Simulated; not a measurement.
# Collinear magnetic orders of EuSbAu, part 2 of 2

Wanted: the moments of EuSbAu and the energy of each order that was tried.

Plane-wave spin-polarised DFT; first run at PBE; each input names its own settings.

So far, largest site moment (μB): step 2 (start 1: ferro ++) 6.83; step 3 (order 2, typed as antiferro +−) 6.82.

In doubt: couplings from runs with rigid moments are approximate, which bears on exchange couplings and what follows from them.

## 4. Run 3 (antiferro q=(0,1/2,0) +−−+)

Level of this step: PBE; plane-wave spin-polarised DFT, collinear, default PAW files, self-consistent single point.

Wavevectors q are in fractions of the reciprocal vectors of the first cell as typed.

This order needs a doubled cell of 12 atoms.

Input file input.yaml:

```yaml
crystal:
  lattice:
    - [4.669, 0.0, 0.0]
    - [-4.669, 8.0869452206, 0.0]
    - [0.0, 0.0, 8.486]
  atoms:
    - { symbol: Eu, position: [0.0, 0.0, 0.0], spin: 7.0 }
    - { symbol: Eu, position: [0.0, 0.5, 0.0], spin: -7.0 }
    - { symbol: Eu, position: [0.0, 0.0, 0.5], spin: -7.0 }
    - { symbol: Eu, position: [0.0, 0.5, 0.5], spin: 7.0 }
    - { symbol: Sb, position: [0.3333333333, 0.3333333334, 0.25] }
    - { symbol: Sb, position: [0.3333333333, 0.8333333333, 0.25] }
    - { symbol: Sb, position: [0.6666666667, 0.1666666666, 0.75] }
    - { symbol: Sb, position: [0.6666666667, 0.6666666666, 0.75] }
    - { symbol: Au, position: [0.3333333333, 0.3333333334, 0.75] }
    - { symbol: Au, position: [0.3333333333, 0.8333333333, 0.75] }
    - { symbol: Au, position: [0.6666666667, 0.1666666666, 0.25] }
    - { symbol: Au, position: [0.6666666667, 0.6666666666, 0.25] }
magnetization:
  spin_polarized: true
kpoints:
  mp_grid: { grid: [8, 4, 4] }
hamiltonian:
  xc: pbe
scf:
  occupations: { method: fermi_dirac, width: 0.1 }
  lower_state_search: "off"
checkpoint:
  write: ground.run
  compress: false
  write_wavefunctions: false
  write_every: 100000
```

Command:

```console
$ dft run input.yaml --threads 4 --pin off --max-ram 8192MiB --backend cpu --events-out ev --progress --plain --runs-dir out
```

Numbers of over 12 decimals in the logs are rounded to 6 here.

What it wrote:

```text
[...]
Crystal: 12 atoms, lattice volume = 320.414 Å³
Basis set: ecut = 420 eV, 6273 PW (Γ)
Bands: 140, of which v1, the nominal top of the filled ones, is band 102 counted from 1 (101 counted from 0)
Symmetry: 8 space group operations
[...]
k-points: 39 of 128
[...]
Starting moments: Σ|m| = 28 μB on 4 of 12 sites
[...]
Free energy (F): -113611.698547 eV
[...]
Internal energy: -113611.395603 eV  (E = F + TS)
E sigma→0 (E₀):  -113611.547075 eV
Entropy (-TS):   -0.302944 eV (-25.245 meV/atom)
Fermi energy:    13.389249 eV
[...]
[key lines of the parts left out:]
SCF converged after 20 iterations
Magnetization: 0.0000 μB (102.0000 up, 102.0000 down)
```

The job ended after 26 s (4 threads of AMD EPYC 9R14 (Zen 4), shared host; peak memory 2.5 GiB).

Site moment by atom:

| atom | site moment (μB) |
| --- | --- |
| Eu1 | 6.82 |
| Eu2 | -6.82 |
| Eu3 | -6.82 |
| Eu4 | 6.82 |
| Sb5 | 0.00 |
| Sb6 | 0.00 |
| Sb7 | 0.00 |
| Sb8 | 0.00 |
| Au9 | 0.00 |
| Au10 | 0.00 |
| Au11 | 0.00 |
| Au12 | 0.00 |

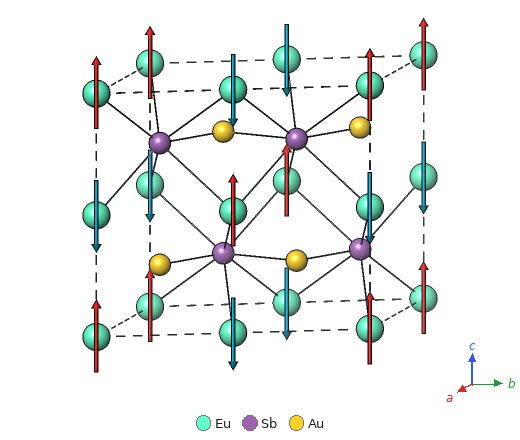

Site moment as arrows, the longest 6.82 μB. Up and down stand for the sign. Arrows give size and sign along the axis of quantisation, drawn up and down the page. The two directions have two colours. Bonds to atoms that aren't drawn are left out. Some periodic images of atoms are drawn too.

The run ends antiferromagnetic, with moments up to 6.82 μB, 4.79 meV an atom above the first run in free energy.

## 5. Run 4 (antiferro q=(0,1/2,1/2) +−+−)

A self-consistent run from these starting moments shows which magnetic state they lead to.

The cell is doubled to 12 atoms to hold this order.

This run holds the same structure in another cell (c 8.486 → 9.686 Å, α 90.0 → 61.2°, β 90.0 → 103.9°).

input.yaml, the sections that differ from step 4:

```yaml
crystal:
  lattice:
    - [4.669, 0.0, 0.0]
    - [-4.669, 8.0869452206, 0.0]
    - [-2.3345, 4.0434726103, 8.486]
  atoms:
    - { symbol: Eu, position: [0.0, 0.0, 0.0], spin: 7.0 }
    - { symbol: Eu, position: [0.0, 0.5, 0.0], spin: -7.0 }
    - { symbol: Eu, position: [0.0, 0.75, 0.5], spin: 7.0 }
    - { symbol: Eu, position: [0.0, 0.25, 0.5], spin: -7.0 }
    - { symbol: Sb, position: [0.3333333333, 0.2083333333, 0.25] }
    - { symbol: Sb, position: [0.3333333333, 0.7083333333, 0.25] }
    - { symbol: Sb, position: [0.6666666667, 0.7916666666, 0.75] }
    - { symbol: Sb, position: [0.6666666667, 0.2916666666, 0.75] }
    - { symbol: Au, position: [0.3333333333, 0.9583333334, 0.75] }
    - { symbol: Au, position: [0.3333333333, 0.4583333333, 0.75] }
    - { symbol: Au, position: [0.6666666667, 0.0416666666, 0.25] }
    - { symbol: Au, position: [0.6666666667, 0.5416666666, 0.25] }
kpoints:
  mp_grid: { grid: [8, 8, 8] }
# magnetization, hamiltonian, scf, checkpoint: as in step 4
```

What it wrote:

```text
[...]
Crystal: 12 atoms, lattice volume = 320.414 Å³
Basis set: ecut = 420 eV, 6291 PW (Γ)
Bands: 140, of which v1, the nominal top of the filled ones, is band 102 counted from 1 (101 counted from 0)
Symmetry: 4 space group operations
[...]
k-points: 95 of 512 (time reversal used)
[...]
Starting moments: Σ|m| = 28 μB on 4 of 12 sites
[...]
Free energy (F): -113611.701384 eV
[...]
Internal energy: -113611.404234 eV  (E = F + TS)
E sigma→0 (E₀):  -113611.552809 eV
Entropy (-TS):   -0.297150 eV (-24.762 meV/atom)
Fermi energy:    13.403210 eV
[...]
[key lines of the parts left out:]
SCF converged after 22 iterations
Magnetization: 0.0000 μB (102.0000 up, 102.0000 down)
```

Run time: 2.2 min. Hardware: 4 threads; peak memory 4.5 GiB.

The run ends antiferromagnetic, with moments up to 6.82 μB, 4.55 meV an atom above the first run in free energy.

## 6. Energies of the orders

Lowest of the starts tried; no proof of the ground state. Ranking, by row:

| typed order | final state | order kept | energy over the lowest (meV an atom) | energy (meV a magnetic atom) | largest moment (μB) | net moment (μB a cell) | atoms |
| --- | --- | --- | --- | --- | --- | --- | --- |
| ferro ++ | ferromagnetic | yes | 0 | 0 | 6.832 | 13.97 | 6 |
| antiferro +- | antiferromagnetic | yes | 4.525 | 13.58 | 6.821 | 0 | 6 |
| antiferro q=(0,1/2,1/2) +-+- | antiferromagnetic | yes | 4.55 | 13.65 | 6.821 | 0 | 12 |
| antiferro q=(0,1/2,0) +--+ | antiferromagnetic | yes | 4.787 | 14.36 | 6.817 | 0 | 12 |

## 7. Do the couplings give these energies?

Couplings from a run on the lowest state (rigid moments), the nearest shells, then any above a tenth of the largest J:

| pair | distance (Å) | mean J (meV) | range within the shell (meV) |
| --- | --- | --- | --- |
| Eu–Eu | 4.24 | 1.15 | 0 |
| Eu–Eu | 4.67 | 0.565 | 0 |
| Eu–Eu | 6.31 | 0.165 | 0 |
| Eu–Eu | 8.09 | -0.0158 | 0 |
| Eu–Eu | 8.49 | 0.0787 | 0 |
| Eu–Eu | 9.13 | 0.0876 | 0 |
| Eu–Eu | 9.34 | 0.0748 | 0 |
| Eu–Eu | 9.69 | 0.0214 | 0 |

With E = −Σ J e·e over ordered pairs, summed pair by pair out to 10.26 Å, the orders cost (meV a magnetic atom):

| typed order | self-consistent | from the couplings |
| --- | --- | --- |
| ferro ++ | 0.0 | 0.0 |
| antiferro +- | 13.6 | 11.3 |
| antiferro q=(0,1/2,1/2) +-+- | 13.7 | 10.5 |
| antiferro q=(0,1/2,0) +--+ | 14.4 | 12.0 |

## 8. Summary of results

* lowest state found: ferromagnetic (typed ferro ++)
* largest site moment in that state: 6.83 μB
* net moment a cell in that state: 14.0 μB
* next state: antiferromagnetic, 13.6 meV a magnetic atom higher

Of the runs that finished, the ferromagnetic state from the start «ferro ++» lies lowest, with moments up to 6.83 μB, 14 meV a magnetic atom below the next, an antiferromagnetic state. The moments on Eu change by no more than 1 % between the orders, so they keep their size. The couplings rank the orders otherwise than the self-consistent runs; why was not tested.

To bear in mind: The k meshes of the cells are not all equivalent, which blurs small differences. Only free energies at a smearing of 0.1 eV are compared; with states at the Fermi level the differences shift at zero width. Only 4 distinct end states were reached, which is no proof of the ground state: further patterns and wavevectors are not in the ranking. The cell is a database entry; whether it is the phase that this substance takes at low temperature was not checked, so the results belong to this structure alone. The program's own search for lower states was off in the run that this rests on. Without a U the 4f levels lie too near the Fermi level, which distorts moments, couplings and any orbital moment. The 4f shell is half filled, so it carries no orbital moment to first order.

[Logs and program files are shortened in this print: banners, set-up blocks, solver, clock and traceback lines can be left out without a mark of their own.]

[Logs are printed without paths, hosts, clocks, repeated set-up lines and the standing remarks that a program may print on its own settings, such as how far it seeks lower states.]

[Hosts, paths, dates, database ids (printed as entryN), source tags and the programs' standing remarks are cut or masked in the printed files.]

[Where a cell is said to come from a database of computed structures, the database is the Materials Project.]
